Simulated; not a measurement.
# Al_i (6-fold void) in CsAlF4 (P-62m), charge +3, part 2 of 2

Wanted: the geometry of Al_i (6-fold void) at charge +3 in CsAlF4 (P-62m), and the states that it brings. We take a cell of 54 host atoms with 1 Al put in.

Plane-wave PAW DFT, PBEsol; relaxation and single points of a defect supercell at fixed charge in a uniform background.

So far: The starting structure; Relaxing the atoms, PBEsol.

### Step 3. Levels and charges at this geometry

Level of this step: plane-wave PAW DFT, PBEsol; single point of a charged defect supercell on the structure relaxed with PBEsol; PAW set soft_1.

Defect states can disperse in a cell of this size, so the energy is taken again at a 2×2×2 shifted mesh, on the relaxed structure. This run also reports how far each state near the gap is spread.

The sampling is now a 2×2×2 shifted mesh.

Contents of qp3.point/input.yaml:

```yaml
crystal:
  checkpoint: "../qp3.relax.run"
  host: checkpoint
total_charge: 3
basis:
  ecutwfc: 420
  xc_grid: 2
hamiltonian:
  xc: pbesol
  pseudopotentials: { kind: paw, paw: { folder: soft_1 }, xc_functional: pbe }
kpoints:
  mp_grid: { grid: [2, 2, 2], shift: [0.5, 0.5, 0.5] }
scf:
  occupations: { method: fermi_dirac, width: 0.01 }
  max_iter: 100
output:
  forces: true
  eigenvalues: true
  charged_corrections:
    epsilon: [2.16, 2.16, 2.23]
    static_epsilon: [6.66, 6.66, 7.95]
    defect_position: [0.0, 0.0, 0.793605]
  eigenstates: { localisation: true }
  populations: true
  band_densities: [{ bands: [v1, v1] }, { bands: [c1, c1] }]
  write_density: true
  write_potential: true
  volumetric_format: npy
checkpoint:
  read: "../qp3.relax.run"
  write: "../qp3.point.run"
  compress: false
  write_wavefunctions: false
  write_every: 100000
```

Command:

```
$ dft run input.yaml --threads 4 --pin off --max-ram 7536MiB --backend cpu --events-out ev --progress --plain --runs-dir out
```

Numbers of over 12 decimals in the logs are rounded to 6 here.

Output:

```text
[...]
crystal.checkpoint: the structure is that of <dir>, a `relax` run, at its step 13: its result, under pbesol at a charge of 3 e; 55 atoms read, 0 with a starting moment; crystal.structure_sha256 for this input is
[...]
Crystal: 55 atoms, lattice volume = 860.746 Å³
Basis set: ecut = 420 eV, 16861 PW (Γ), exchange–correlation on 128×128×150 points (8 copies of the dense FFT grid, shifted against one another)
Bands: 235, of which v1, the nominal top of the filled ones, is band 180 counted from 1 (179 counted from 0)
Symmetry: 1 space group operations
[...]
k-points: 4 of 8 (time reversal used)
[...]
SCF iter   4: F=-84432.832918 eV  HF=-84432.832917 eV  |F-HF|=3.20e-8  |Δ(HF+E_count)|=   1.53e-8  Δρ=1.91e-6  dr2=4.43e-8  ethr=2.78e-11  ⟨swp⟩=11.8  Hψ=7373  notcnv=0
SCF 1 converged in 4 iterations: F = -84432.832918 eV  dr2 = 4.43e-8
[...]
SCF converged after 4 iterations
Free energy (F): -84432.832918 eV
[...]
Internal energy: -84432.832918 eV  (E = F + TS)
E sigma→0 (E₀):  -84432.832918 eV
Fermi energy:    5.566397 eV
[...]
--- Forces (eV/Å), atoms counted from 1 ---
  atom   1  Cs    -0.00098798     0.00045801    -0.00142033
  atom   2  Cs    -0.00028665    -0.00067377    -0.00018782
  [... 8 atoms left out ...]
  atom  11  F      0.00048810     0.00017338    -0.00036072
  [... 28 atoms left out ...]
  atom  40  Al    -0.00021822    -0.00026231     0.00178199
  [... 1 atom left out ...]
  atom  42  Al     0.00004392     0.00260096    -0.00002670
  atom  43  F      0.00277631    -0.00257308    -0.00033944
  atom  44  F     -0.00115462     0.00073274    -0.00058154
  [... 1 atom left out ...]
  atom  46  F     -0.00033869     0.00099086     0.00031863
  atom  47  F      0.00044358    -0.00016299     0.00030398
  [... 3 atoms left out ...]
  atom  51  F     -0.00025133     0.00247328    -0.00039359
  [... 2 atoms left out ...]
  atom  54  F      0.00064783     0.00111466     0.00165180
  atom  55  Al     0.00150896    -0.00181210     0.00023804
  max |Σ_I F_I| component: 7.27e-5 eV/Å
[...]
F Makov-Payne    = n/a  (the rows are of the electrons' constant alone; dft place-levels tells what screens the charge)
[...]
--- Band table (eV) ---
[...]
[... further k-points left out ...]
--- Löwdin populations: 55 sites ---
  site symbol       q [e]
     0     Cs      8.0059
     1     Cs      8.0063
  [... 8 atoms left out ...]
    10      F      7.4253
  [... 28 atoms left out ...]
    39     Al      1.5693
  [... 1 atom left out ...]
    41     Al      1.5667
    42      F      7.4162
    43      F      7.4244
  [... 1 atom left out ...]
    45      F      7.4606
    46      F      7.4253
  [... 3 atoms left out ...]
    50      F      7.4242
  [... 2 atoms left out ...]
    53      F      7.4608
    54     Al      1.5055
  spilling = 0.005120 (of n_electrons = 360.000000)
--- Band densities, each state counted as filled ---
  window                                       electrons  max residual (eV)  cut levels
  bands: [v1, v1]                               2.000000             1.4e-9           0
  bands: [c1, c1]                               2.000000             5.6e-5           0
```

Elapsed: 67 s, on 4 threads of Arm Neoverse V1, shared host; peak memory 3.6 GiB.

Under PBEsol at a 2×2×2 shifted mesh the largest force component on this structure is 0.00 eV/Å.

States next to the filling edge at the first k-point, on the run's own zero (eigenstates.tsv). The participation number counts the atoms that a state is spread over, of 55; bands count from 0.

```csv
spin,band,energy (eV),occupation,participation,largest share on,share
both,174,1.965,2.00,4.7,F34,0.34
both,175,1.990,2.00,2.9,F32,0.56
both,176,2.036,2.00,4.4,F27,0.34
both,177,2.232,2.00,4.7,F35,0.30
both,178,2.255,2.00,6.8,F34,0.22
both,179,2.263,2.00,5.6,F32,0.23
both,180,9.082,0.00,21.0,Al55,0.14
both,181,10.222,0.00,39.7,F49,0.05
both,182,10.451,0.00,38.6,Al5,0.06
both,183,10.630,0.00,36.8,F43,0.06
both,184,10.761,0.00,17.6,Cs39,0.10
```

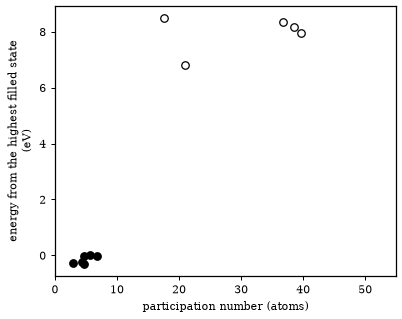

States next to the filling edge at the first k-point: energy against spread. Filled marks are occupied, open marks empty.

Under PBEsol at the first k-point of a 2×2×2 shifted mesh, the highest filled state is spread over 6 of 55 atoms, and the lowest empty one, 6.82 eV above it, is spread over 21 of 55 atoms.

Valence electrons by atom (Löwdin), nearest atoms first, with the excess over far atoms of the same element, which can also hold differences between inequivalent host sites (the log counts sites from 0):

```csv
atom,distance from the centre (Å),electrons,excess
Al55,0.55,1.505,-0.077
F43,1.50,7.416,-0.117
F47,1.70,7.425,-0.108
F44,1.94,7.424,-0.108
F51,1.95,7.424,-0.109
F54,2.08,7.461,-0.072
F46,2.08,7.461,-0.072
F11,2.34,7.425,-0.108
```

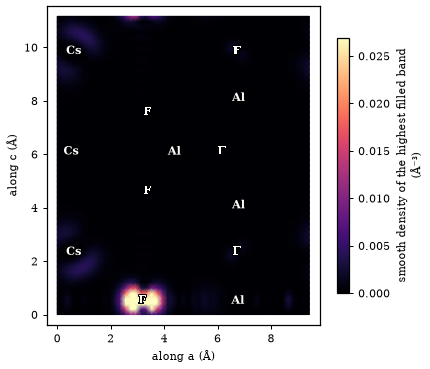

Smooth density of the highest filled band in the ac plane at fractional y = 0.000, through the centre, with atoms of Cs and Al and F within 0.45 Å of it.

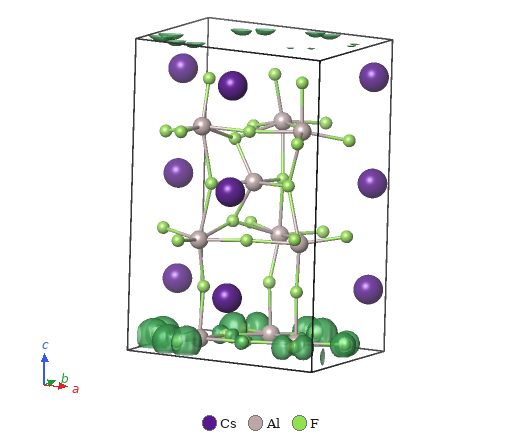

Surface of smooth density of the highest filled band = 0.043 Å⁻³, which holds about 70 % of the integral of its size.

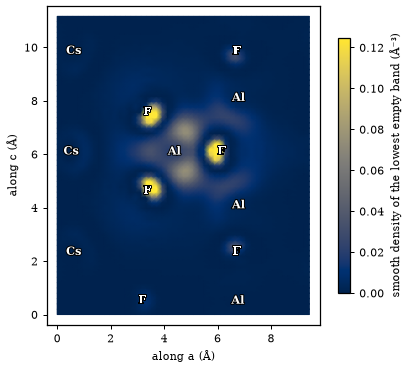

Smooth density of the lowest empty band in the ac plane at fractional y = 0.000, through the centre, with atoms of Cs and Al and F within 0.45 Å of it.

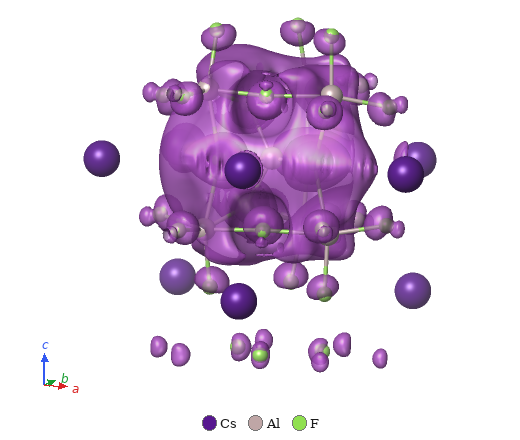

Surface of smooth density of the lowest empty band = 0.0037 Å⁻³, which holds about 70 % of the integral of its size. Atoms within 5.5 Å of the centre are drawn.

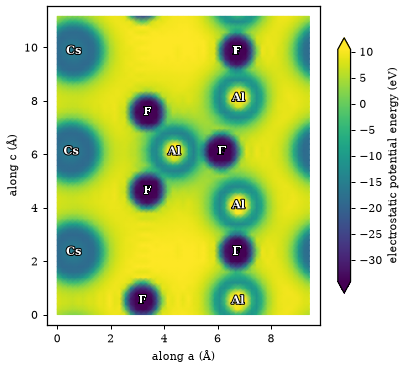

Electrostatic potential energy in the ac plane at fractional y = 0.000, through the centre, with atoms of Cs and Al and F within 0.45 Å of it. With pseudopotentials it is smooth inside the atoms' cores, unlike the true potential.

### Step 4. Summary of results

| Item | Value |
| --- | --- |
| charge | +3 |
| total moment | none, the run has no spin polarisation |
| energy gained in the first finished relaxation of this state as set up | 6.99 eV, from the start as set up |
| largest displacement from the places given at the start | 0.54 Å |
| neighbours of Al55 | F 1.77, F 1.79, F 1.79, F 1.81, F 1.81, F 2.53, F 2.53, F 2.53, F 2.53 Å |
| highest filled state at the first k-point | spread over 6 of 55 atoms |
| lowest empty state at the first k-point | 6.82 eV above it, spread over 21 of 55 atoms |

**Reading.** At charge +3 the cell relaxes by 6.99 eV from its start (a figure that depends in part on that start) in its first finished relaxation; after the last one (PBEsol) atoms stand up to 0.54 Å from the places given at the start; at the first k-point the highest filled state is spread over 6 of 55 atoms and the lowest empty one lies 6.82 eV above it. The energy fell by 6.993 eV from the randomly displaced start; against the sites as typed, Al55 ends farthest off, by 0.54 Å, once the mean shift is taken out. Limits: PBEsol makes the gap too small and tends to spread out bound carriers; spin–orbit coupling, which can matter with heavy atoms, is left out.

[Logs are printed without paths, hosts, clocks, repeated set-up lines and the standing remarks that a program may print on its own settings, such as how far it seeks lower states.]

[Hosts, paths, dates, database ids (printed as entryN), source tags and the programs' standing remarks are cut or masked in the printed files.]

[A defect's name tells the site on which it was built; relaxed atoms can leave that site.]

[For some hosts the program warned that the k-mesh of the response run may be too coarse for force constants and the static dielectric constant; such warnings are not shown here.]
